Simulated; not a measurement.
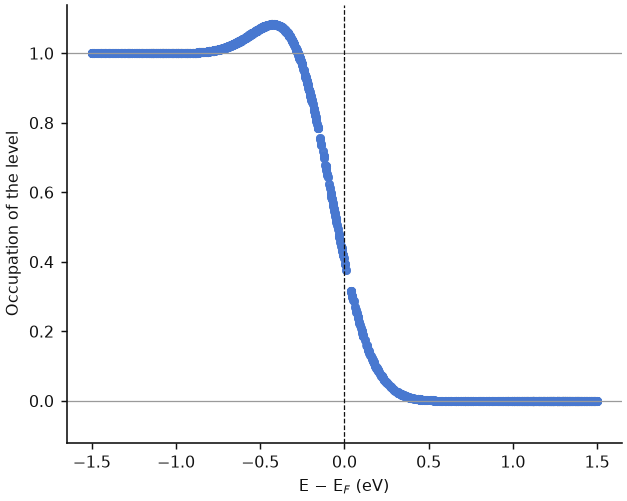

Occupations of the one-electron levels of the k mesh against their energy, from a run on V3Ru, space group Fm-3m (No. 225), 8 atoms in the cell, with the program.

Which smearing scheme was used (Fermi-Dirac, Gaussian, Methfessel-Paxton or cold), and about what width?

cold (Marzari-Vanderbilt) smearing with a width of 0.3 eV. The occupations overshoot 1 below the Fermi level (up to 1.08) but never turn negative, and they are not symmetric about it.

Is that width safe?

It is wide: energies, forces and moments pick up smearing errors, and small gaps get partly filled, so it should be reduced or extrapolated to zero width.

Timing: the run behind this (8 atoms in its input) needed 4.3 min of wall time on one thread of Arm Neoverse V2. The host was shared, so the time is rough. The program was a development build.
